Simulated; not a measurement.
Input

```
crystal:
  lattice:
    - [3.542761, 0.0, 0.0]
    - [0.0, 3.542761, 0.0]
    - [0.0, 0.0, 7.091288]
  atoms:
    - { symbol: Al, position: [0.0, 0.0, 0.0] }
    - { symbol: Cu, position: [0.0, 0.0, 0.5] }
    - { symbol: Ni, position: [0.5, 0.5, 0.0], spin: 2.0 }
    - { symbol: Ni, position: [0.5, 0.5, 0.5], spin: 2.0 }
    - { symbol: Ni, position: [0.5, 0.0, 0.2506], spin: 2.0 }
    - { symbol: Ni, position: [0.5, 0.0, 0.7494], spin: 2.0 }
    - { symbol: Ni, position: [0.0, 0.5, 0.2506], spin: 2.0 }
    - { symbol: Ni, position: [0.0, 0.5, 0.7494], spin: 2.0 }
magnetization:
  spin_polarized: true
basis:
  ecutwfc: 420
  fft_grid_basis: typed
kpoints:
  mp_grid: { grid: [10, 10, 6] }
hamiltonian:
  xc: pbesol
  pseudopotentials: { kind: paw }
scf:
  occupations: { method: gaussian, width: 0.05 }
output:
  forces: true
  stress: true
  eigenvalues: true
  bader: true
  write_density: true
  volumetric_format: npy
  populations: true
  elf: true
```

Launched as:

```sh
dft run input.yaml --threads 2 --pin off --max-ram 4096MiB --backend cpu --events-out ev --progress --plain --runs-dir out
```

The picture shows the conventional cell (a = 3.54 Å, b = 3.54 Å, c = 7.09 Å, α = 90.00°, β = 90.00°, γ = 90.00°).

Space group P4/mmm; the calculation finds a residual pressure of about −7 GPa at this fixed cell; spin-polarised. Net moment 2.2 μB in the 8-atom cell of the calculation; other magnetic orders weren't tried. The cell comes from a database of computed structures, not from a measurement.

Level of theory: DFT PBEsol, scalar-relativistic, plane waves, PAW.

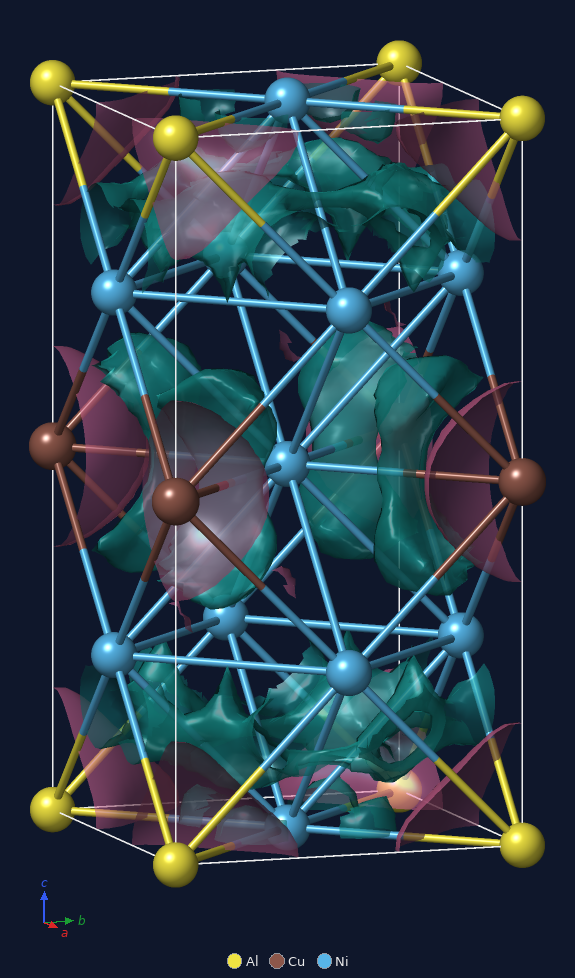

AlCuNi₆. Deformation density (self-consistent density less superposed neutral spherical atoms): teal surfaces at +0.015 and pink ones at −0.015 e/Å³, in the conventional cell seen slightly off an axis (the regions close to the nuclei are left out). Cores are masked to 0.8 Å (Al), 0.9 Å (Cu) and 0.8 Å (Ni).

In a PAW calculation such maps are meaningful between the atoms, not at the nuclei.

### Read the map: where is density gained and where lost?

Cu–Ni (2.50 Å): Δρ is +0.015 e/Å³ at the midpoint. Ni–Ni (2.50 Å): Δρ is +0.013 e/Å³ at the midpoint. Al–Ni (2.51 Å): Δρ is about zero at the midpoint. Over the whole cell, outside the masked cores, the largest gain lies at the edge of the masked core of Ni, and the largest loss lies at the edge of the masked core of Al. The rearranged charge, half the integral of |Δρ|, is about 0.10 e an atom. Bader charges: Al +1.90, Cu +0.03 and Ni −0.60 to −0.03 e. Among metals such charges hang on how the charge between the atoms is shared out.

### Does the calculation give a gap?

It is metallic at this level of theory.

Run time: 3.8 min on 2 threads of Arm Neoverse N1, with other jobs on the host, peak memory 1.1 GiB.
